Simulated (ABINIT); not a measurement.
# Band structure of Li₃BrO

Li₃BrO, cubic, space group Pm3̄m (No. 221), a = 3.949 Å. These bands were taken from an LDA calculation by ABINIT (a plane-wave cutoff of 980 eV). Dots are the computed points. Zero is the top of the valence band.

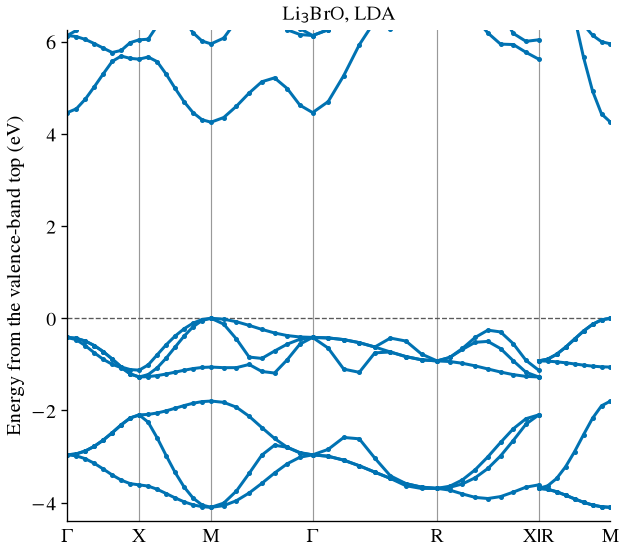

Both band edges lie at M on this path. The gap is 4.25 eV and direct on this path, to within 0.01 eV. The top valence bands (3 of them) reach down to −1.3 eV. A gap of 0.5 eV parts them from the next set. Gaps from LDA tend to fall short of measured ones, often by a third or more. Spin–orbit coupling isn't included. The run says nothing on whether this crystal structure is the stable one.

| point | highest filled (eV) | lowest empty (eV) | difference (eV) |
| --- | --- | --- | --- |
| Γ | −0.41 | 4.46 | 4.88 |
| X | −1.13 | 5.62 | 6.75 |
| M | 0.00 | 4.25 | 4.25 |
| R | −0.92 | 8.03 | 8.95 |

Some of these levels lie outside the frame of the plot.

Wall times in the study that this comes from, which may hold more runs than are used here (ABINIT, LDA, Li3BrO, 5 atoms, cutoff 36 Ha), all on 4 MPI ranks of Arm Neoverse V2, shared host:

| run | k-mesh | wall time |
| --- | --- | --- |
| SCF | 6×6×6 | 14 s |
| bands | – | 17 s |

Each time is that of one step. Some steps read the files of earlier runs, which need not all be listed here.
